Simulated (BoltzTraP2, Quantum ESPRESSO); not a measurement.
## Carriers in GaN

How do electrons and holes move in GaN? Find the band edges, their curvature and the transport coefficients against doping.

Method: DFT PBEsol, scalar-relativistic, plane waves, PseudoDojo norm-conserving pseudopotentials, in Quantum ESPRESSO 7.5.

### Step 1. The starting structure

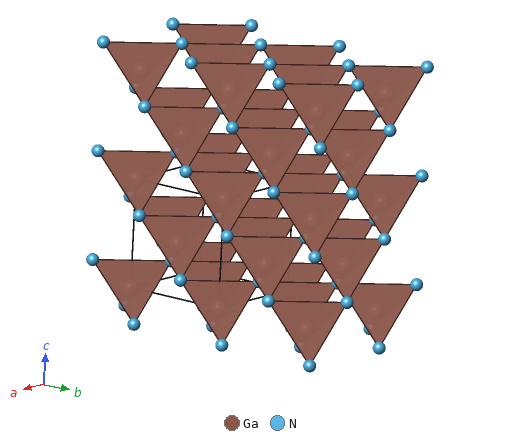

Start, viewed from a free direction; gallium brown, nitrogen blue. 1×2×2 cells are drawn. This picture shows the conventional cell, with its axes. Some periodic images of atoms are drawn too.

As a file:

```cif
data_structure
_symmetry_space_group_name_H-M 'P 1'
_symmetry_Int_Tables_number 1
_cell_length_a 3.1869
_cell_length_b 3.1869
_cell_length_c 3.1869
_cell_angle_alpha 60.000
_cell_angle_beta 60.000
_cell_angle_gamma 60.000
_cell_volume 22.89
loop_
_atom_site_label
_atom_site_type_symbol
_atom_site_fract_x
_atom_site_fract_y
_atom_site_fract_z
_atom_site_occupancy
Ga1 Ga 0.00000 0.00000 0.00000 1
N2 N 0.25000 0.25000 0.25000 1
```

### Step 2. A first look on a coarse mesh

A cheap first run: it tells metal from semiconductor and sets the mesh and the occupations of what follows.

probe.in

```
&CONTROL
  calculation = 'scf'
  prefix      = 'x'
  outdir      = './tmp'
  pseudo_dir  = './pseudo'
  tprnfor     = .true.
  tstress     = .true.
  verbosity   = 'high'
/
&SYSTEM
  ibrav       = 0
  nat         = 2
  ntyp        = 2
  ecutwfc     = 84.0
  occupations = 'smearing'
  smearing    = 'gaussian'
  degauss     = 0.01
/
&ELECTRONS
  conv_thr         = 1.0d-07
  mixing_beta      = 0.7
  electron_maxstep = 100
/
ATOMIC_SPECIES
 Ga     69.7230  Ga.upf
 N      14.0070  N.upf
CELL_PARAMETERS angstrom
     0.000000000    2.253501000    2.253501000
     2.253501000    0.000000000    2.253501000
     2.253501000    2.253501000    0.000000000
ATOMIC_POSITIONS crystal
 Ga     0.000000000   0.000000000   0.000000000
 N      0.250000000   0.250000000   0.250000000
K_POINTS automatic
 8 8 8 0 0 0
```

Run with:

```
OMP_NUM_THREADS=1 mpirun -n 8 pw.x -nk 8 -in probe.in > probe.out
```

What it wrote:

```text
Program PWSCF v.7.5

     This program is part of the open-source Quantum ESPRESSO suite
     for quantum simulation of materials; please cite
         "P. Giannozzi et al., J. Phys.:Condens. Matter 21 395502 (2009);
         "P. Giannozzi et al., J. Phys.:Condens. Matter 29 465901 (2017);
         "P. Giannozzi et al., J. Chem. Phys. 152 154105 (2020);
     in publications or presentations arising from this work. More details at

     Message from routine setup:
     using ibrav=0 with symmetry is DISCOURAGED, use correct ibrav instead

     G-vector sticks info
     --------------------
     sticks:   dense  smooth     PW     G-vecs:    dense   smooth      PW
     Sum         847     847    253                16145    16145    2733

     Using Slab Decomposition

     bravais-lattice index     =            0
     lattice parameter (alat)  =       6.0224  a.u.
     unit-cell volume          =     154.4542 (a.u.)^3
     number of atoms/cell      =            2
     number of atomic types    =            2
     number of electrons       =        18.00
     number of Kohn-Sham states=           13
     kinetic-energy cutoff     =      84.0000  Ry
     charge density cutoff     =     336.0000  Ry
     scf convergence threshold =      1.0E-07
     mixing beta               =       0.7000
     number of iterations used =            8  plain     mixing
     Exchange-correlation= PBESOL
                           (   1   4  10   8   0   0   0)

     celldm(1)=   6.022428  celldm(2)=   0.000000  celldm(3)=   0.000000
     celldm(4)=   0.000000  celldm(5)=   0.000000  celldm(6)=   0.000000

     crystal axes: (cart. coord. in units of alat)
               a(1) = (   0.000000   0.707107   0.707107 )
               a(2) = (   0.707107   0.000000   0.707107 )
               a(3) = (   0.707107   0.707107   0.000000 )

     reciprocal axes: (cart. coord. in units 2 pi/alat)
               b(1) = ( -0.707107  0.707107  0.707107 )
               b(2) = (  0.707107 -0.707107  0.707107 )
               b(3) = (  0.707107  0.707107 -0.707107 )

     PseudoPot. # 1 for Ga read from file:
     ./pseudo/Ga.upf
     Pseudo is Norm-conserving + core correction, Zval = 13.0
     Using radial grid of 1902 points,  6 beta functions with:
                l(1) =   0
                l(2) =   0
                l(3) =   1
                l(4) =   1
                l(5) =   2
                l(6) =   2

     PseudoPot. # 2 for N  read from file:
     ./pseudo/N.upf
     Pseudo is Norm-conserving + core correction, Zval =  5.0
     Using radial grid of 1058 points,  4 beta functions with:
                l(1) =   0
                l(2) =   0
                l(3) =   1
                l(4) =   1

     atomic species   valence    mass     pseudopotential
     Ga               13.00    69.72300     Ga( 1.00)
     N                 5.00    14.00700     N ( 1.00)

     24 Sym. Ops. (no inversion) found

                                    s                        frac. trans.

      isym =  1     identity

 cryst.   s( 1) = (     1          0          0      )
                  (     0          1          0      )
                  (     0          0          1      )

 cart.    s( 1) = (  1.0000000 -0.0000000  0.0000000 )
                  ( -0.0000000  1.0000000  0.0000000 )
                  ( -0.0000000  0.0000000  1.0000000 )

      isym =  2     180 deg rotation - cart. axis [0,0,1]

 cryst.   s( 2) = (     0          1         -1      )
                  (     1          0         -1      )
                  (     0          0         -1      )

 cart.    s( 2) = ( -1.0000000  0.0000000  0.0000000 )
                  (  0.0000000 -1.0000000  0.0000000 )
                  (  0.0000000 -0.0000000  1.0000000 )

      isym =  3     180 deg rotation - cart. axis [0,1,0]

 cryst.   s( 3) = (     0         -1          1      )
                  (     0         -1          0      )
                  (     1         -1          0      )

 cart.    s( 3) = ( -1.0000000 -0.0000000 -0.0000000 )
                  (  0.0000000  1.0000000 -0.0000000 )
                  (  0.0000000  0.0000000 -1.0000000 )

      isym =  4     180 deg rotation - cart. axis [1,0,0]

 cryst.   s( 4) = (    -1          0          0      )
                  (    -1          0          1      )
                  (    -1          1          0      )

 cart.    s( 4) = (  1.0000000  0.0000000 -0.0000000 )
                  ( -0.0000000 -1.0000000 -0.0000000 )
                  ( -0.0000000 -0.0000000 -1.0000000 )

      isym =  5     120 deg rotation - cart. axis [-1,-1,-1]

 cryst.   s( 5) = (     0          0          1      )
[...]
cart.    s( 5) = (  0.0000000  1.0000000 -0.0000000 )
[...]
isym =  6     120 deg rotation - cart. axis [-1,1,1]

 cryst.   s( 6) = (     1         -1          0      )
[...]
cart.    s( 6) = ( -0.0000000 -1.0000000 -0.0000000 )
[...]
isym =  7     120 deg rotation - cart. axis [1,1,-1]

 cryst.   s( 7) = (    -1          1          0      )
[...]
cart.    s( 7) = ( -0.0000000  1.0000000  0.0000000 )
[...]
isym =  8     120 deg rotation - cart. axis [1,-1,1]

 cryst.   s( 8) = (     0          0         -1      )
[...]
cart.    s( 8) = (  0.0000000 -1.0000000  0.0000000 )
[...]
isym =  9     120 deg rotation - cart. axis [1,1,1]

 cryst.   s( 9) = (     0          1          0      )
[...]
cart.    s( 9) = ( -0.0000000  0.0000000  1.0000000 )
[...]
isym = 10     120 deg rotation - cart. axis [-1,1,-1]

 cryst.   s(10) = (    -1          0          1      )
[...]
cart.    s(10) = (  0.0000000 -0.0000000  1.0000000 )
[...]
isym = 11     120 deg rotation - cart. axis [1,-1,-1]

 cryst.   s(11) = (     1          0         -1      )
[...]
cart.    s(11) = (  0.0000000  0.0000000 -1.0000000 )
[...]
isym = 12     120 deg rotation - cart. axis [-1,-1,1]

 cryst.   s(12) = (     0         -1          0      )
[...]
cart.    s(12) = ( -0.0000000 -0.0000000 -1.0000000 )
[...]
isym = 13     inv. 180 deg rotation - cart. axis [1,1,0]

 cryst.   s(13) = (     1          0         -1      )
[...]
cart.    s(13) = (  0.0000000 -1.0000000  0.0000000 )
[...]
isym = 14     inv. 180 deg rotation - cart. axis [1,-1,0]

[...]
occupation numbers
[...]
k =-0.0884-0.2652 0.2652 (  2004 PWs)   bands (ev):

[...]
occupation numbers
[...]
k = 0.0000-0.1768 0.1768 (  2015 PWs)   bands (ev):

[...]
occupation numbers
[...]
k = 0.3536 0.0000 0.0000 (  2020 PWs)   bands (ev):

[...]
occupation numbers
[...]
k = 0.4419 0.0884-0.0884 (  2011 PWs)   bands (ev):

[...]
occupation numbers
[...]
k =-0.1768-0.5303 0.5303 (  2008 PWs)   bands (ev):

[...]
occupation numbers
[...]
k =-0.0884-0.4419 0.4419 (  2009 PWs)   bands (ev):

[...]
occupation numbers
[...]
k = 0.0000-0.3536 0.3536 (  2005 PWs)   bands (ev):

[...]
k = 0.5303-0.0000 0.0000 (  2004 PWs)   bands (ev):

[...]
k =-0.0884-0.6187 0.6187 (  2021 PWs)   bands (ev):

[...]
k = 0.0000-0.5303 0.5303 (  2033 PWs)   bands (ev):

[...]
k =-0.7071 0.0000 0.0000 (  2044 PWs)   bands (ev):

[...]
k = 0.3536 0.1768 0.0000 (  2016 PWs)   bands (ev):

[...]
occupation numbers
[...]
k =-0.2652-0.4419 0.6187 (  2011 PWs)   bands (ev):

[...]
occupation numbers
[...]
k =-0.1768-0.3536 0.5303 (  2010 PWs)   bands (ev):

[...]
occupation numbers
[...]
k =-0.1768-0.5303 0.7071 (  1996 PWs)   bands (ev):

[...]
occupation numbers
[...]
k =-0.0884-0.4419 0.6187 (  2007 PWs)   bands (ev):

    -4.4315  -2.9684  -2.9011  -2.8036  -2.7474  -0.9033   4.5636   6.5555
     7.8051  16.1179  18.3595  20.6512  22.4165

     occupation numbers
     1.0000   1.0000   1.0000   1.0000   1.0000   1.0000   1.0000   1.0000
     1.0000   0.0000   0.0000   0.0000   0.0000

          k = 0.0000-0.3536 0.5303 (  2014 PWs)   bands (ev):

    -4.4489  -2.9756  -2.9081  -2.7995  -2.7686  -1.0204   4.6479   6.3872
     8.2518  16.8886  18.0422  20.1313  22.4522

     occupation numbers
     1.0000   1.0000   1.0000   1.0000   1.0000   1.0000   1.0000   1.0000
     1.0000   0.0000   0.0000   0.0000   0.0000

          k =-0.7071 0.1768-0.0000 (  2012 PWs)   bands (ev):

    -4.4164  -2.9849  -2.8607  -2.7896  -2.7266  -0.8645   4.4700   7.2124
     7.2422  14.9424  17.8705  21.7849  22.6450

     occupation numbers
     1.0000   1.0000   1.0000   1.0000   1.0000   1.0000   1.0000   1.0000
     1.0000   0.0000   0.0000   0.0000   0.0000

          k =-0.7071 0.3536 0.0000 (  1984 PWs)   bands (ev):

    -4.4142  -2.9507  -2.9217  -2.7703  -2.7692  -0.7222   4.7237   6.7162
     6.7736  16.5883  18.8218  20.6610  21.4124

     occupation numbers
     1.0000   1.0000   1.0000   1.0000   1.0000   1.0000   1.0000   1.0000
     1.0000   0.0000   0.0000   0.0000   0.0000

     the Fermi energy is    11.4678 ev

!    total energy              =    -173.46062683 Ry
     estimated scf accuracy    <       0.00000007 Ry
     smearing contrib. (-TS)   =      -0.00000000 Ry
     internal energy E=F+TS    =    -173.46062683 Ry

     The total energy is F=E-TS. E is the sum of the following terms:
     one-electron contribution =     -52.75774283 Ry
     hartree contribution      =      43.55968404 Ry
     xc contribution           =     -47.58827125 Ry
     ewald contribution        =    -116.67429679 Ry

     convergence has been achieved in   8 iterations

     Forces acting on atoms (cartesian axes, Ry/au):

     atom    1 type  1   force =     0.00000000    0.00000000   -0.00000000
     atom    2 type  2   force =    -0.00000000   -0.00000000    0.00000000
     The non-local contrib.  to forces
     atom    1 type  1   force =    -0.00000000   -0.00000000    0.00000000
     atom    2 type  2   force =     0.00000000    0.00000000    0.00000000
     The ionic contribution  to forces
     atom    1 type  1   force =    -0.00000000    0.00000000   -0.00000000
     atom    2 type  2   force =     0.00000000    0.00000000    0.00000000
     The local contribution  to forces
     atom    1 type  1   force =     0.00000000    0.00000000    0.00000000
     atom    2 type  2   force =    -0.00000000   -0.00000000   -0.00000000
     The core correction contribution to forces
     atom    1 type  1   force =     0.00000000    0.00000000    0.00000000
     atom    2 type  2   force =    -0.00000000    0.00000000   -0.00000000
     The Hubbard contrib.    to forces
     atom    1 type  1   force =     0.00000000    0.00000000    0.00000000
     atom    2 type  2   force =     0.00000000    0.00000000    0.00000000
     The SCF correction term to forces
     atom    1 type  1   force =     0.00000000    0.00000000    0.00000000
     atom    2 type  2   force =     0.00000000   -0.00000000   -0.00000000

     Total force =     0.000000     Total SCF correction =     0.000000

     Computing stress (Cartesian axis) and pressure

          total   stress  (Ry/bohr**3)                   (kbar)     P=       -9.13
  -0.00006209  -0.00000000  -0.00000000           -9.13       -0.00       -0.00
  -0.00000000  -0.00006209   0.00000000           -0.00       -9.13        0.00
  -0.00000000   0.00000000  -0.00006209           -0.00        0.00       -9.13

     kinetic stress (kbar)  88904.94      0.00      0.00
                                0.00  88904.94      0.00
                                0.00      0.00  88904.94

     local   stress (kbar)   4667.20     -0.00      0.00
                               -0.00   4667.20     -0.00
                                0.00     -0.00   4667.20

     nonloc. stress (kbar) -59647.08     -0.00     -0.00
                               -0.00 -59647.08     -0.00
                               -0.00     -0.00 -59647.08

     hartree stress (kbar)  13829.02      0.00      0.00
                                0.00  13829.02      0.00
                                0.00      0.00  13829.02

     exc-cor stress (kbar)  12901.44      0.00     -0.00
                                0.00  12901.44     -0.00
                               -0.00     -0.00  12901.44

     corecor stress (kbar) -23623.73     -0.00      0.00
                               -0.00 -23623.73     -0.00
                                0.00     -0.00 -23623.73

     ewald   stress (kbar) -37040.92     -0.00     -0.00
                               -0.00 -37040.92     -0.00
                               -0.00     -0.00 -37040.92

     hubbard stress (kbar)      0.00      0.00      0.00
                                0.00      0.00      0.00
                                0.00      0.00      0.00

     DFT-D   stress (kbar)      0.00      0.00      0.00
[...]
XDM     stress (kbar)      0.00      0.00      0.00
[...]
dft-nl  stress (kbar)      0.00      0.00      0.00
                                0.00      0.00      0.00
                                0.00      0.00      0.00

     TS-vdW  stress (kbar)      0.00      0.00      0.00
                                0.00      0.00      0.00
                                0.00      0.00      0.00

     MDB     stress (kbar)      0.00      0.00      0.00
                                0.00      0.00      0.00
                                0.00      0.00      0.00

     3D-RISM stress (kbar)      0.00      0.00      0.00
                                0.00      0.00      0.00
                                0.00      0.00      0.00

     Writing all to output data dir ./tmp/x.save/ :
     XML data file, charge density, pseudopotentials, collected wavefunctions

   JOB DONE.
```

Wall time 6.8 s (8 MPI ranks of AMD EPYC 7R43, shared host); peak memory 0.08 GiB.

Numbers from this step:

- free energy: -2360.0521 eV
- energy per atom: -1180.0260 eV
- volume per atom: 11.44 Å³
- pressure: -0.9130 GPa
- gap on the ground-state mesh: 1.705 eV

The cell starts near rest (-0.9 GPa), and the mesh shows a gap of 1.70 eV.

(Part 1 of 4 ends here.)

[Launcher and loader lines and one remark on files are left out of these logs.]

[Logs are printed without paths, hosts, clocks, repeated set-up lines and the standing remarks that a program may print on its own settings, such as how far it seeks lower states.]

[Hosts, paths, dates, database ids (printed as entryN), source tags and the programs' standing remarks are cut or masked in the printed files.]
